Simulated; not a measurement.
**GaSi (quartet): correlated methods under varied settings**

Aim: run GaSi (quartet) at one geometry under a spread of methods and options, and see what each costs and gives.

Method: the settings change from run to run; program: unnamed code, Gaussian basis.

16 further runs of the same task are left out: 4 that didn't finish, 12 set aside as unsound or not needed.

### 1 The geometry

The geometry is a PBE0/def2-TZVP stationary point (not a proven minimum) of the parent state, kept for this charge and spin. No spin-orbit coupling is included. The filled d shell of Ga may be among the frozen orbitals whatever the setting's name suggests; the logs give the count.

2 atoms, charge 0, spin multiplicity 4.

Atoms are counted from 1 here; the program's logs count them from 0.

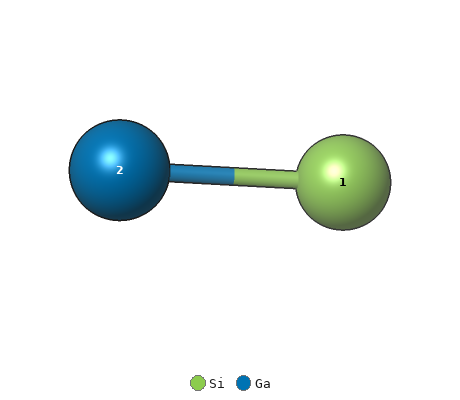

The structure; silicon green, gallium blue; atoms are numbered from 1 in the order of the file.

### 2 CASSCF(3,4)/6-31G

in.yaml reads:

```yaml
crystal:
  periodic: [false, false, false]
  atoms:
    - {symbol: Si, position_ang: [0.000000, 0.000000, 0.000000]}
    - {symbol: Ga, position_ang: [0.000000, 0.000000, 2.402100]}
basis:
  gaussian: {orbitals: 6-31G, point_charges: [{charge: -1.00, position_ang: [3.952, 0.093, -0.702]}]}
magnetization: {spin_polarized: false, initial_magnetization: 3}
correlation: {active_space: {window: {electrons: 3, orbitals: 4}, states: [{multiplicity: 4, weights: [1, 0.5]}]}}
```

Launch:

```
> dft run in.yaml --threads 1 --pin off --events-out ev --progress --plain --max-ram 2393MiB
```

The program printed:

```text
Functional definition: HF
  name "HF"
  cite "Fock, Z. Phys. 61, 126 (1930) doi:10.1007/BF01340294"
  parent pbe
  exchange = exact_x
  correlation = 0
682 factors; integrals over basis functions are off by at most 9.9e-8 eV
mean field evaluation 1: about -60184.9741 eV, gradient 3.6e0 eV
mean field evaluation 2: about -60185.0046 eV, gradient 3.7e0 eV
mean field evaluation 4: about -60185.3031 eV, gradient 9.4e-1 eV
mean field evaluation 8: about -60185.3583 eV, gradient 4.7e-1 eV
mean field evaluation 16: about -60185.3881 eV, gradient 9.5e-5 eV
mean field -60185.38813881 eV, -2211.7722189801 hartree, gradient 3.7e-6 eV, S^2 3.750000; 0 other end points of the search recorded, 0 dependent functions left out
reference -60185.38813881 eV, -2211.7722189801 hartree; 24, 21 occupied and 18, 21 virtual orbitals, 682 factors
state -60185.26743402 eV, -2211.7677831606 hartree
state -60183.23251765 eV, -2211.6930013636 hartree
Total energy: -60184.58912856 eV, -2211.7428558949 hartree
```

Run time: 1.4 s. Hardware: 1 thread of Arm Neoverse V2, shared host.

From the report: 4 determinants; active occupations (of the averaged states) 1.00, 1.00, 0.67, 0.33.

### 3 NEVPT2(5,5)/cc-pVDZ

in.yaml reads:

```yaml
crystal:
  periodic: [false, false, false]
  atoms:
    - {symbol: Si, position_ang: [0.000000, 0.000000, 0.000000]}
    - {symbol: Ga, position_ang: [0.000000, 0.000000, 2.402100]}
basis:
  gaussian: {orbitals: cc-pVDZ}
magnetization: {spin_polarized: false, initial_magnetization: 3}
correlation: {method: sc_nevpt2, electrons: valence, active_space: {window: {electrons: 5, orbitals: 5}}}
output: {forces: true}
```

Same command.

The program printed:

```text
Functional definition: HF
  name "HF"
  cite "Fock, Z. Phys. 61, 126 (1930) doi:10.1007/BF01340294"
  parent pbe
  exchange = exact_x
  correlation = 0
509 factors; integrals over basis functions are off by at most 6.8e-4 eV
mean field evaluation 1: about -60193.8027 eV, gradient 4.0e0 eV
mean field evaluation 2: about -60193.8476 eV, gradient 4.2e0 eV
mean field evaluation 4: about -60194.1214 eV, gradient 1.1e0 eV
mean field evaluation 8: about -60194.1448 eV, gradient 2.0e-1 eV
mean field evaluation 16: about -60194.1493 eV, gradient 3.2e-6 eV
mean field -60194.14925208 eV, -2212.0941839541 hartree, gradient 3.2e-6 eV, S^2 3.750000; 2 other end points of the search recorded, 0 dependent functions left out
reference -60194.14925208 eV, -2212.0941839541 hartree; 24, 21 occupied and 21, 24 virtual orbitals, 509 factors
state -60194.53518638 eV, -2212.1083667782 hartree
state -60194.53518638 eV, -2212.1083667782 hartree; corrected -60197.41352071 eV, -2212.2141436138 hartree
the calculation of the forces begins
Total energy: -60197.41352071 eV, -2212.2141436138 hartree
Atom 0 at     0.000000     0.000000     0.000000 Å, force    -0.000000    -0.000000    -0.192765 eV/Å
Atom 1 at     0.000000     0.000000     2.402100 Å, force     0.000000     0.000000     0.192765 eV/Å
Dipole moment:    -0.000000    -0.000000     0.291818 e Å
```

It took 2.6 s on 1 thread of Arm Neoverse V2, shared host.

From the report: 8 determinants; active occupations 1.95, 1.01, 1.00, 0.99, 0.05.

### 4 MP2 on UHF/cc-pVDZ

in.yaml reads:

```yaml
crystal:
  periodic: [false, false, false]
  atoms:
    - {symbol: Si, position_ang: [0.000000, 0.000000, 0.000000]}
    - {symbol: Ga, position_ang: [0.000000, 0.000000, 2.402100]}
basis:
  gaussian: {orbitals: cc-pVDZ}
magnetization: {spin_polarized: true, initial_magnetization: 3}
correlation: {method: mp2, electrons: all}
```

Same command.

The program printed:

```text
Functional definition: HF
  name "HF"
  cite "Fock, Z. Phys. 61, 126 (1930) doi:10.1007/BF01340294"
  parent pbe
  exchange = exact_x
  correlation = 0
509 factors; integrals over basis functions are off by at most 6.8e-4 eV
mean field evaluation 1: about -60193.7488 eV, gradient 4.9e0 eV
mean field evaluation 2: about -60193.8007 eV, gradient 5.0e0 eV
mean field evaluation 4: about -60194.2042 eV, gradient 8.7e-1 eV
mean field evaluation 8: about -60194.2257 eV, gradient 6.6e-3 eV
mean field evaluation 16: about -60194.2255 eV, gradient 1.1e-1 eV
mean field -60194.22568113 eV, -2212.0969926699 hartree, gradient 9.4e-6 eV, S^2 3.765475; 4 other end points of the search recorded, 0 dependent functions left out
reference -60194.22568113 eV, -2212.0969926699 hartree; 24, 21 occupied and 21, 24 virtual orbitals, 509 factors
second order -3.51571155 eV of doubles, -0.00000000 eV of singles
Total energy: -60197.74139268 eV, -2212.2261926864 hartree
```

It took 0.9 s on 1 thread of Arm Neoverse V2, shared host.

From the report: ⟨S²⟩ of the determinant 3.765 (pure quartet: 3.75).

### 5 MP2 on ROHF/def2-SVPD

in.yaml reads:

```yaml
crystal:
  periodic: [false, false, false]
  atoms:
    - {symbol: Si, position_ang: [0.000000, 0.000000, 0.000000]}
    - {symbol: Ga, position_ang: [0.000000, 0.000000, 2.402100]}
basis:
  gaussian: {orbitals: def2-SVPD}
magnetization: {spin_polarized: false, initial_magnetization: 3}
correlation: {method: mp2, electrons: valence}
output: {forces: true}
```

Same command.

The program printed:

```text
Functional definition: HF
  name "HF"
  cite "Fock, Z. Phys. 61, 126 (1930) doi:10.1007/BF01340294"
  parent pbe
  exchange = exact_x
  correlation = 0
591 factors; integrals over basis functions are off by at most 4.7e-4 eV
mean field evaluation 1: about -60185.3374 eV, gradient 4.2e0 eV
mean field evaluation 2: about -60185.3426 eV, gradient 4.2e0 eV
mean field evaluation 4: about -60185.6425 eV, gradient 1.2e0 eV
mean field evaluation 8: about -60185.6627 eV, gradient 1.8e-1 eV
mean field evaluation 16: about -60185.3924 eV, gradient 1.9e0 eV
mean field -60185.66664970 eV, -2211.7824540664 hartree, gradient 8.6e-7 eV, S^2 3.750000; 2 other end points of the search recorded, 0 dependent functions left out
mean field evaluation 32: about -60185.7464 eV, gradient 1.7e-1 eV
14 core orbitals not correlated: weight in the atoms' cores, before any rotation towards them, 1.000 or more for the frozen orbitals, at most 0.000 for the correlated occupied ones
reference -60185.66664970 eV, -2211.7824540664 hartree; 10, 7 occupied and 38, 41 virtual orbitals, 591 factors
second order -6.83893671 eV of doubles, -0.03949574 eV of singles
the calculation of the forces begins
Total energy: -60192.54508215 eV, -2212.0352317964 hartree
Atom 0 at     0.000000     0.000000     0.000000 Å, force    -0.000000     0.000000    -0.066164 eV/Å
Atom 1 at     0.000000     0.000000     2.402100 Å, force     0.000000    -0.000000     0.066164 eV/Å
Dipole moment:    -0.000000     0.000000     0.292394 e Å
```

Wall time 2.5 s (1 thread of Arm Neoverse V2, shared host).

### 6 CCSD on ROHF/cc-pVDZ

in.yaml reads:

```yaml
crystal:
  periodic: [false, false, false]
  atoms:
    - {symbol: Si, position_ang: [0.000000, 0.000000, 0.000000]}
    - {symbol: Ga, position_ang: [0.000000, 0.000000, 2.402100]}
basis:
  gaussian: {orbitals: cc-pVDZ}
magnetization: {spin_polarized: false, initial_magnetization: 3}
correlation: {method: ccsd, electrons: valence, diis_vectors: 1}
scf: {omitted_lower_state_checks: [cluster_reference]}
```

Launched as before.

The program printed:

```text
Functional definition: HF
  name "HF"
  cite "Fock, Z. Phys. 61, 126 (1930) doi:10.1007/BF01340294"
  parent pbe
  exchange = exact_x
  correlation = 0
these checks for a lower state are left out or cut short: cluster_reference
509 factors; integrals over basis functions are off by at most 6.8e-4 eV
mean field evaluation 1: about -60193.8027 eV, gradient 4.0e0 eV
mean field evaluation 2: about -60193.8476 eV, gradient 4.2e0 eV
mean field evaluation 4: about -60194.1214 eV, gradient 1.1e0 eV
mean field evaluation 8: about -60194.1448 eV, gradient 2.0e-1 eV
mean field evaluation 16: about -60194.1493 eV, gradient 3.2e-6 eV
mean field -60194.14925208 eV, -2212.0941839541 hartree, gradient 3.2e-6 eV, S^2 3.750000; 2 other end points of the search recorded, 0 dependent functions left out
14 core orbitals not correlated: weight in the atoms' cores, before any rotation towards them, 1.000 or more for the frozen orbitals, at most 0.000 for the correlated occupied ones
reference -60194.14925208 eV, -2212.0941839541 hartree; 10, 7 occupied and 21, 24 virtual orbitals, 509 factors
second order -3.20218286 eV of doubles, -0.03668241 eV of singles
cycle   1  -3.73250129 eV  change   -4.9e-1 eV  update   8.1e-2
cycle   2  -3.96181881 eV  change   -2.3e-1 eV  update   3.3e-2
cycle   3  -3.98108352 eV  change   -1.9e-2 eV  update   1.6e-2
cycle   4  -3.99632395 eV  change   -1.5e-2 eV  update   9.1e-3
cycle   5  -3.99276182 eV  change    3.6e-3 eV  update   5.3e-3
cycle   6  -3.99529365 eV  change   -2.5e-3 eV  update   2.3e-3
cycle   7  -3.99336354 eV  change    1.9e-3 eV  update   9.9e-4
cycle   8  -3.99383249 eV  change   -4.7e-4 eV  update   4.3e-4
cycle   9  -3.99347571 eV  change    3.6e-4 eV  update   2.0e-4
cycle  10  -3.99359907 eV  change   -1.2e-4 eV  update   1.1e-4
cycle  11  -3.99353400 eV  change    6.5e-5 eV  update   5.4e-5
cycle  12  -3.99357640 eV  change   -4.2e-5 eV  update   2.7e-5
cycle  13  -3.99356536 eV  change    1.1e-5 eV  update   1.4e-5
Total energy: -60198.14281744 eV, -2212.2409447741 hartree
Checks for a lower state left out: cluster_reference
```

Run time: 0.99 s. Hardware: 1 thread of Arm Neoverse V2, shared host.

From the report: correlation -3.9936 eV; T1 0.023; largest double amplitude 0.08.

[end of part 1 of 2]
